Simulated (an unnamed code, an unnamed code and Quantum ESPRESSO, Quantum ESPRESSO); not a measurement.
## Computing U for Mn in SrMn2P2

Wanted: U for Mn in SrMn2P2 without fitting to experiment.

Main program and level: the unnamed code and Quantum ESPRESSO 7.5; functionals named at each step; plane waves, collinear spin, no spin–orbit coupling.

## Step 1: Set-up

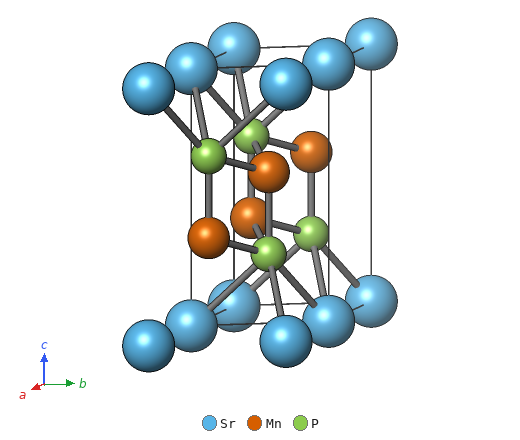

The cell as given, slightly off an axis (strontium blue, manganese orange, phosphorus green). 2×1×1 cells are drawn. Bonds to atoms that aren't drawn are left out. Some periodic images of atoms are drawn too.

The cell comes from a database of computed structures, and need not be the one that the compound takes in experiment.

## Step 2: Choosing the state

The response depends on the magnetic state, so a state is chosen first.

2 starts were run under PBE, Quantum ESPRESSO with GBRV potentials; the lowest per atom is taken, and its run is shown. Energies are taken at zero occupation width.

The input, pw.in:

```
&control
  calculation = 'scf'
  prefix = 'pw'
  outdir = './tmp/'
  pseudo_dir = './pseudo/'
  verbosity = 'low'
/
&system
  ibrav = 0
  nat = 5
  ntyp = 4
  ecutwfc = 45
  ecutrho = 360
  nbnd = 37
  occupations = 'smearing'
  smearing = 'fd'
  degauss = 0.00734986
  nspin = 2
  starting_magnetization(2) = 0.2333
  starting_magnetization(3) = -0.2333
/
&electrons
  conv_thr = 1.2e-08
  electron_maxstep = 120
  mixing_beta = 0.3
  mixing_mode = 'plain'
/
ATOMIC_SPECIES
  Sr 87.6200 Sr.upf
  Mn1 54.9380 Mn.upf
  Mn2 54.9380 Mn.upf
  P 30.9738 P.upf
CELL_PARAMETERS angstrom
  3.85172638 0.00000000 0.00000000
  -1.92586319 3.33569289 0.00000000
  0.00000000 0.00000000 7.12574700
ATOMIC_POSITIONS crystal
  Sr 0.00000000 0.00000000 0.00000000
  Mn1 0.66666667 0.33333333 0.38777400
  Mn2 0.33333333 0.66666667 0.61222600
  P 0.66666667 0.33333333 0.70594100
  P 0.33333333 0.66666667 0.29405900
K_POINTS automatic
  11 11 5 0 0 0
```

The run is started by

```console
$ OMP_NUM_THREADS=1 mpirun -n 4 pw.x -nk 4 -in pw.in > pw.out
```

The log of the run:

```text
Program PWSCF v.7.5 starts
[...]
unit-cell volume          =     617.8293 (a.u.)^3
     number of atoms/cell      =            5
[...]
number of electrons       =        50.00
     number of Kohn-Sham states=           37
     kinetic-energy cutoff     =      45.0000  Ry
     charge density cutoff     =     360.0000  Ry
     scf convergence threshold =      1.2E-08
[...]
Exchange-correlation=  SLA  PW   PBX  PBC
[...]
atomic species   magnetization
[...]
6 Sym. Ops. (no inversion) found
[...]
number of k points=    68  Fermi-Dirac smearing, width (Ry)=  0.0073
[...]
iteration #  1     ecut=    45.00 Ry     beta= 0.30
[...]
total energy              =    -523.46257844 Ry
     estimated scf accuracy    <       1.75339611 Ry
     total magnetization       =     0.00 Bohr mag/cell
     absolute magnetization    =     5.99 Bohr mag/cell
     iteration #  2     ecut=    45.00 Ry     beta= 0.30
[...]
total energy              =    -523.62663704 Ry
     estimated scf accuracy    <       1.23553247 Ry
     total magnetization       =    -0.00 Bohr mag/cell
     absolute magnetization    =     5.62 Bohr mag/cell
     iteration #  3     ecut=    45.00 Ry     beta= 0.30
[...]
total energy              =    -523.80978992 Ry
     estimated scf accuracy    <       0.34503406 Ry
     total magnetization       =     0.00 Bohr mag/cell
     absolute magnetization    =     6.29 Bohr mag/cell
[...]
total energy              =    -523.84748373 Ry
[...]
iteration # 17     ecut=    45.00 Ry     beta= 0.30
[...]
total energy              =    -523.84748373 Ry
     estimated scf accuracy    <       0.00000002 Ry
     total magnetization       =     0.00 Bohr mag/cell
     absolute magnetization    =     6.12 Bohr mag/cell
     iteration # 18     ecut=    45.00 Ry     beta= 0.30
[...]
Magnetic moment per site  (integrated on atomic sphere of radius R)
     atom   1 (R=0.327)  charge=  8.0836  magn= -0.0000
     atom   2 (R=0.243)  charge= 12.8188  magn=  2.5727
     atom   3 (R=0.243)  charge= 12.8188  magn= -2.5727
     atom   4 (R=0.243)  charge=  2.6908  magn=  0.0273
     atom   5 (R=0.243)  charge=  2.6908  magn= -0.0273
     End of self-consistent calculation
     Number of k-points >= 100: set verbosity='high' to print the bands.
     the Fermi energy is    11.0741 ev
!    total energy              =    -523.84748374 Ry
     estimated scf accuracy    <          1.4E-09 Ry
     smearing contrib. (-TS)   =      -0.00824485 Ry
     internal energy E=F+TS    =    -523.83923890 Ry
     The total energy is F=E-TS. E is the sum of the following terms:
     one-electron contribution =    -349.04412804 Ry
     hartree contribution      =     193.85054233 Ry
     xc contribution           =     -83.62572577 Ry
     ewald contribution        =    -285.01992741 Ry
     total magnetization       =     0.00 Bohr mag/cell
     absolute magnetization    =     6.12 Bohr mag/cell
     convergence has been achieved in  18 iterations
=------------------------------------------------------------------------------=
   JOB DONE.
=------------------------------------------------------------------------------=
```

Elapsed: 2.1 min, on 4 MPI ranks of Arm Neoverse V1, shared host; peak memory 0.84 GiB; 8.3 min of CPU time.

| start | atoms | final state | energy (meV an atom) |
| --- | --- | --- | --- |
| parallel ++ | 5 | ferromagnetic | 28.4 |
| compensated +− | 5 | antiferromagnetic | 0.0 |

Spin moment in the sphere by atom:

| atom | spin moment in the sphere (μB) |
| --- | --- |
| Sr1 | 0.00 |
| Mn2 | 2.57 |
| Mn3 | -2.57 |
| P4 | 0.03 |
| P5 | -0.03 |

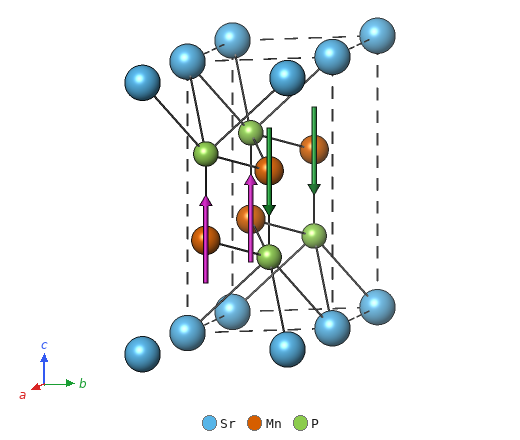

Spin moment in the sphere as arrows, the longest 2.57 μB. Up and down stand for the sign. Arrows give size and sign along the axis of quantisation, drawn up and down the page. The two directions have two colours. Bonds to atoms that aren't drawn are left out. 2×1×1 cells are drawn. Some periodic images of atoms are drawn too.

## Step 3: Reference state for the response (PBE, q = 0 alone, QE, GBRV)

The response needs a tightly converged ground state with the Hubbard machinery on and a vanishing or chosen U.

The potential files are GBRV's for PBE; pw.x takes the functional from them. The tables below number the atoms in the order of the source structure, while pw.in lists the atoms with a U first.

Changes to pw.in since step 2:

```diff
@@ -18,7 +18,7 @@
   nspin = 2
-  starting_magnetization(2) = 0.2333
-  starting_magnetization(3) = -0.2333
+  starting_magnetization(1) = 0.1867
+  starting_magnetization(2) = -0.1867
 /
 &electrons
-  conv_thr = 1.2e-08
+  conv_thr = 1.2e-11
   electron_maxstep = 120
@@ -28,5 +28,5 @@
 ATOMIC_SPECIES
-  Sr 87.6200 Sr.upf
   Mn1 54.9380 Mn.upf
   Mn2 54.9380 Mn.upf
+  Sr 87.6200 Sr.upf
   P 30.9738 P.upf
@@ -37,5 +37,5 @@
 ATOMIC_POSITIONS crystal
-  Sr 0.00000000 0.00000000 0.00000000
   Mn1 0.66666667 0.33333333 0.38777400
   Mn2 0.33333333 0.66666667 0.61222600
+  Sr 0.00000000 0.00000000 0.00000000
   P 0.66666667 0.33333333 0.70594100
@@ -43,2 +43,5 @@
 K_POINTS automatic
-  11 11 5 0 0 0
+  8 8 4 0 0 0
+HUBBARD {ortho-atomic}
+U Mn1-3d 1e-08
+U Mn2-3d 1e-08
```

The log of the run:

```text
[banner, memory and clock lines left out]
Program PWSCF v.7.5 starts
[...]
unit-cell volume          =     617.8293 (a.u.)^3
     number of atoms/cell      =            5
[...]
number of electrons       =        50.00
     number of Kohn-Sham states=           37
     kinetic-energy cutoff     =      45.0000  Ry
     charge density cutoff     =     360.0000  Ry
     scf convergence threshold =      1.2E-11
[...]
Exchange-correlation=  SLA  PW   PBX  PBC
[...]
Hubbard projectors: ortho-atomic
     Hubbard parameters of DFT+U (Dudarev formulation) in eV:
[...]
atomic species   magnetization
[...]
6 Sym. Ops. (no inversion) found
[...]
number of k points=    35  Fermi-Dirac smearing, width (Ry)=  0.0073
[...]
Number of occupied Hubbard levels =   10.0000
     Atomic wfc used for Hubbard projectors are orthogonalized
[...]
iteration #  1     ecut=    45.00 Ry     beta= 0.30
[...]
Number of occupied Hubbard levels =   10.0768
[...]
total energy              =    -523.43761740 Ry
     estimated scf accuracy    <       1.80537619 Ry
     total magnetization       =     0.00 Bohr mag/cell
     absolute magnetization    =     5.15 Bohr mag/cell
     iteration #  2     ecut=    45.00 Ry     beta= 0.30
[...]
total energy              =    -523.57673749 Ry
     estimated scf accuracy    <       1.64620683 Ry
[...]
k = 0.0000-0.5774-0.2703 (  3152 PWs)   bands (ev):
[...]
k = 0.2500 0.4330-0.2703 (  3166 PWs)   bands (ev):
[...]
k = 0.2500 0.5774 0.0000 (  3160 PWs)   bands (ev):
[...]
k = 0.2500 0.5774 0.1351 (  3148 PWs)   bands (ev):
[...]
k = 0.2500 0.5774-0.2703 (  3156 PWs)   bands (ev):
[...]
k = 0.0000-0.1443 0.1351 (  3152 PWs)   bands (ev):
[...]
k = 0.0000-0.2887 0.1351 (  3144 PWs)   bands (ev):
[...]
k = 0.0000-0.4330 0.1351 (  3152 PWs)   bands (ev):
[...]
k =-0.1250-0.3608 0.1351 (  3147 PWs)   bands (ev):
[...]
16.3692  16.6282  16.8505  17.4297  17.9124
          k =-0.1250-0.5052 0.1351 (  3157 PWs)   bands (ev):
[...]
7.3205   7.5505   7.8701   8.2321   8.9260   9.0743   9.4368   9.9302
    10.1868  11.2299  11.6290  12.0352  12.3012  13.3038  14.4709  15.2708
    16.1688  16.7900  17.3676  17.9269  18.0634
     the Fermi energy is    11.0761 ev
!    total energy              =    -523.84745963 Ry
     estimated scf accuracy    <          4.2E-12 Ry
     smearing contrib. (-TS)   =      -0.00834782 Ry
     internal energy E=F+TS    =    -523.83911181 Ry
     The total energy is F=E-TS. E is the sum of the following terms:
     one-electron contribution =    -349.04604093 Ry
     hartree contribution      =     193.85179206 Ry
     xc contribution           =     -83.62493553 Ry
     ewald contribution        =    -285.01992741 Ry
     Hubbard energy            =       0.00000000 Ry
     total magnetization       =    -0.00 Bohr mag/cell
     absolute magnetization    =     6.11 Bohr mag/cell
     convergence has been achieved in  23 iterations
```

Wall time 98 s (4 MPI ranks); peak memory 0.77 GiB; 6.5 min of CPU time.

Read from the output:

```
magnetization  : 0 μB
final state    : antiferromagnetic
largest moment : 2.57 μB
```

## Step 4: PBE, q = 0 alone, QE, GBRV

The cheapest recipe shifts the site in the one cell. hp.x does this by perturbation theory on a saved ground state with a vanishing U.

The input, hp.in:

```
&inputhp
  prefix = 'pw'
  outdir = './tmp/'
  nq1 = 1, nq2 = 1, nq3 = 1
  conv_thr_chi = 1.0e-06
  iverbosity = 2
/
```

The run is started by

```console
$ OMP_NUM_THREADS=1 mpirun -n 4 hp.x -nk 4 -in hp.in > hp.out
```

The log of the run:

```text
[banner, memory and clock lines left out]
Program HP v.7.5 starts
[...]
Calculation of Hubbard parameters using the HP code based on DFPT
[...]
Exchange-correlation= PBE
[...]
unit-cell volume          =      617.8293 (a.u.)^3
     number of atoms/cell      =             5
[...]
Input Hubbard parameters (in eV):
[...]
The grid of q-points ( 1, 1, 1)  (  1 q-points ) :
[...]
Calculation for q #   1 = (   0.0000000   0.0000000   0.0000000 )
[...]
G cutoff =  483.1159  (  71103 G-vectors)     FFT grid: ( 45, 45, 81)
     G cutoff =  241.5580  (  25245 G-vectors)  smooth grid: ( 32, 32, 60)
[...]
Atomic wfc used for the projector on the Hubbard manifold are orthogonalized
[...]
atom #  1   q point #   1   iter #   1
[...]
chi:   1  -0.9748361082
      chi:   2   0.5206786568
[...]
atom #  1   q point #   1   iter #   2
[...]
chi:   1   4.0385506084   residue:    5.0133867166
      chi:   2  -3.5817207572   residue:    4.1023994140
[...]
atom #  1   q point #   1   iter #   3
[...]
chi:   1   0.0323722081   residue:    4.0061784003
      chi:   2   0.1697391388   residue:    3.7514598960
[...]
atom #  1   q point #   1   iter #   4
[...]
chi:   1  -0.0849801193   residue:    0.1173523274
      chi:   2  -0.0400663708   residue:    0.2098055096
[...]
atom #  1   q point #   1   iter #   5
[...]
atom #  1   q point #   1   iter #   6
[...]
atom #  1   q point #   1   iter #  23
[...]
atom #  1   q point #   1   iter #  24
[...]
chi:   2   0.0206034704   residue:    0.0000027229
[...]
atom #  1   q point #   1   iter #  25
[...]
chi:   1  -0.1829395781   residue:    0.0000001752
      chi:   2   0.0206033235   residue:    0.0000001470
[...]
CONVERGENCE HAS BEEN REACHED
[...]
q #   1 =  0.000000000   0.000000000   0.000000000
     Post-processing calculation of Hubbard parameters ...
[...]
```

Run time: 9.6 min. Hardware: 4 MPI ranks; peak memory 0.77 GiB; 38 min of CPU time.

Site by site:

| site | electrons | χ₀ (1/eV) | χ (1/eV) | U (eV) |
| --- | --- | --- | --- | --- |
| Mn (site 1 of hp.x) | 5.745 | -0.9748 | -0.1829 | 4.10 |
| Mn (site 2 of hp.x) | 5.745 | -0.9748 | -0.1829 | 4.10 |

For Mn the on-site elements alone give 1/χ₀ − 1/χ = 4.44 eV, and the program reports 4.10 eV from the full matrices.

Hubbard_parameters.dat:

```text
=-------------------------------------------------------------------------------=

                                 Hubbard U parameters:

       site n.  type  label  spin  new_type  new_label  manifold  Hubbard U (eV)
         1        1   Mn1      1      1         Mn1        3d       4.1012
         2        2   Mn2     -1      1         Mn1        3d       4.1012

  =-------------------------------------------------------------------------------=

          chi0 matrix :
   -0.974836    0.520679

    0.520679   -0.974836

          chi matrix :
   -0.182940    0.020603

    0.020603   -0.182940

        chi0^{-1} matrix :
   -1.435273   -0.766607

   -0.766607   -1.435273

        chi^{-1} matrix :
   -5.536511   -0.623542

   -0.623542   -5.536511

         Hubbard matrix :
    4.101238   -0.143065

   -0.143065    4.101238
```

U on Mn is 4.10 eV. All images of the site are shifted together here, so the value is not converged.

The response is measured on a state that is antiferromagnetic, 2.6 μB.

## Step 5: SCF at the computed U (PBE+U (4.1 eV, computed), QE, GBRV)

A last run at the computed value shows what it does to the state.

Changes to pw.in since step 3:

```diff
@@ -22,3 +22,3 @@
 &electrons
-  conv_thr = 1.2e-11
+  conv_thr = 1.2e-08
   electron_maxstep = 120
@@ -45,3 +45,3 @@
 HUBBARD {ortho-atomic}
-U Mn1-3d 1e-08
-U Mn2-3d 1e-08
+U Mn1-3d 4.1
+U Mn2-3d 4.1
```

The run is started by

```console
$ OMP_NUM_THREADS=1 mpirun -n 4 pw.x -nk 4 -in pw.in > pw.out
```

The log of the run:

```text
[banner, memory and clock lines left out]
Program PWSCF v.7.5 starts
[...]
unit-cell volume          =     617.8293 (a.u.)^3
     number of atoms/cell      =            5
[...]
number of electrons       =        50.00
     number of Kohn-Sham states=           37
     kinetic-energy cutoff     =      45.0000  Ry
     charge density cutoff     =     360.0000  Ry
[...]
The total energy is F=E-TS. E is the sum of the following terms:
     one-electron contribution =    -348.24791326 Ry
     hartree contribution      =     193.61416453 Ry
     xc contribution           =     -84.09169229 Ry
     ewald contribution        =    -285.01992741 Ry
     Hubbard energy            =       0.22859413 Ry
     total magnetization       =     0.00 Bohr mag/cell
     absolute magnetization    =     8.84 Bohr mag/cell
     convergence has been achieved in  14 iterations
[key lines of the parts left out:]
!    total energy              =    -523.51935190 Ry
the Fermi energy is    11.6116 ev
```

Wall time 62 s (4 MPI ranks); peak memory 0.77 GiB; 4.1 min of CPU time.

Read from the output:

| Quantity | Value |
| --- | --- |
| magnetization | 0 μB |
| final state | antiferromagnetic |
| largest moment | 3.746 μB |

## Step 6: Reference state for the response (PBE, q-mesh 2×2×1, QE, GBRV)

The response needs a tightly converged ground state with the Hubbard machinery on and a vanishing or chosen U.

Changes to pw.in since step 5:

```diff
@@ -22,3 +22,3 @@
 &electrons
-  conv_thr = 1.2e-08
+  conv_thr = 1.2e-11
   electron_maxstep = 120
@@ -45,3 +45,3 @@
 HUBBARD {ortho-atomic}
-U Mn1-3d 4.1
-U Mn2-3d 4.1
+U Mn1-3d 1e-08
+U Mn2-3d 1e-08
```

The log of the run:

```text
[banner, memory and clock lines left out]
Program PWSCF v.7.5 starts
[...]
unit-cell volume          =     617.8293 (a.u.)^3
     number of atoms/cell      =            5
[...]
number of electrons       =        50.00
     number of Kohn-Sham states=           37
     kinetic-energy cutoff     =      45.0000  Ry
     charge density cutoff     =     360.0000  Ry
[...]
The total energy is F=E-TS. E is the sum of the following terms:
     one-electron contribution =    -349.04604093 Ry
     hartree contribution      =     193.85179206 Ry
     xc contribution           =     -83.62493553 Ry
     ewald contribution        =    -285.01992741 Ry
     Hubbard energy            =       0.00000000 Ry
     total magnetization       =    -0.00 Bohr mag/cell
     absolute magnetization    =     6.11 Bohr mag/cell
     convergence has been achieved in  23 iterations
[key lines of the parts left out:]
!    total energy              =    -523.84745963 Ry
the Fermi energy is    11.0761 ev
```

Wall time 96 s (4 MPI ranks); peak memory 0.77 GiB.

Read from the output:

* magnetization: 0 μB
* final state: antiferromagnetic
* largest moment: 2.57 μB

## Step 7: PBE, q-mesh 2×2×1, QE, GBRV

A mesh of wavevectors stands for a supercell in which the shifted site is farther from its images. hp.x does this by perturbation theory on a saved ground state with a vanishing U.

The input, hp.in:

```
&inputhp
  prefix = 'pw'
  outdir = './tmp/'
  nq1 = 2, nq2 = 2, nq3 = 1
  conv_thr_chi = 1.0e-06
  iverbosity = 2
/
```

The run is started by

```console
$ OMP_NUM_THREADS=1 mpirun -n 4 hp.x -nk 4 -in hp.in > hp.out
```

The log of the run:

```text
Program HP v.7.5 starts
[...]
Calculation of Hubbard parameters using the HP code based on DFPT
[...]
Exchange-correlation= PBE
[...]
unit-cell volume          =      617.8293 (a.u.)^3
     number of atoms/cell      =             5
[...]
Input Hubbard parameters (in eV):
[...]
The grid of q-points ( 2, 2, 1)  (  2 q-points ) :
[...]
Calculation for q #   1 = (   0.0000000   0.0000000   0.0000000 )
[...]
G cutoff =  483.1159  (  71103 G-vectors)     FFT grid: ( 45, 45, 81)
     G cutoff =  241.5580  (  25245 G-vectors)  smooth grid: ( 32, 32, 60)
[...]
Atomic wfc used for the projector on the Hubbard manifold are orthogonalized
[...]
atom #  1   q point #   1   iter #   1
[...]
chi:   1  -0.9748361082
      chi:   2   0.5206786568
[...]
atom #  1   q point #   1   iter #   2
[...]
chi:   1   4.0385506084   residue:    5.0133867166
      chi:   2  -3.5817207572   residue:    4.1023994140
[...]
atom #  1   q point #   1   iter #   3
[...]
chi:   1   0.0323722081   residue:    4.0061784003
[...]
CONVERGENCE HAS BEEN REACHED
[...]
Calculation for q #   2 = (   0.0000000  -0.5773503   0.0000000 )
[...]
unit-cell volume          =     617.8293 (a.u.)^3
     number of atoms/cell      =            5
[...]
number of electrons       =        50.00
     number of Kohn-Sham states=           37
     kinetic-energy cutoff     =      45.0000  Ry
     charge density cutoff     =     360.0000  Ry
     Exchange-correlation= PBE
[...]
Hubbard projectors: ortho-atomic
     Hubbard parameters of DFT+U (Dudarev formulation) in eV:
[...]
atomic species   magnetization
[...]
6 Sym. Ops. (no inversion) found
[...]
number of k points=   156  Fermi-Dirac smearing, width (Ry)=  0.0073
[...]
Number of occupied Hubbard levels =   11.4902
     Atomic wfc used for Hubbard projectors are orthogonalized
[...]
G cutoff =  483.1159  (  71103 G-vectors)     FFT grid: ( 45, 45, 81)
     G cutoff =  241.5580  (  25245 G-vectors)  smooth grid: ( 32, 32, 60)
[...]
Atomic wfc used for the projector on the Hubbard manifold are orthogonalized
[...]
chi:   1  -1.1842633652
      chi:   2   0.0661343835
[...]
atom #  1   q point #   2   iter #   6
      chi:   1  -0.1695066571   residue:    0.0128510721
      chi:   2   0.0040844973   residue:    0.0022270555
[...]
atom #  1   q point #   2   iter #   7
```

It took 17 min on 4 MPI ranks; peak memory 0.76 GiB.

The run was stopped unfinished when the time set aside for it ran out, so what it printed is not taken as a result.

[end of part 1 of 2]

[Logs and program files are shortened in this print: banners, set-up blocks, solver, clock and traceback lines can be left out without a mark of their own.]

[Logs are printed without paths, hosts, clocks, repeated set-up lines and the standing remarks that a program may print on its own settings, such as how far it seeks lower states.]

[Hosts, paths, dates, database ids (printed as entryN), source tags and the programs' standing remarks are cut or masked in the printed files.]

[Where a cell is said to come from a database of computed structures, the database is the Materials Project.]
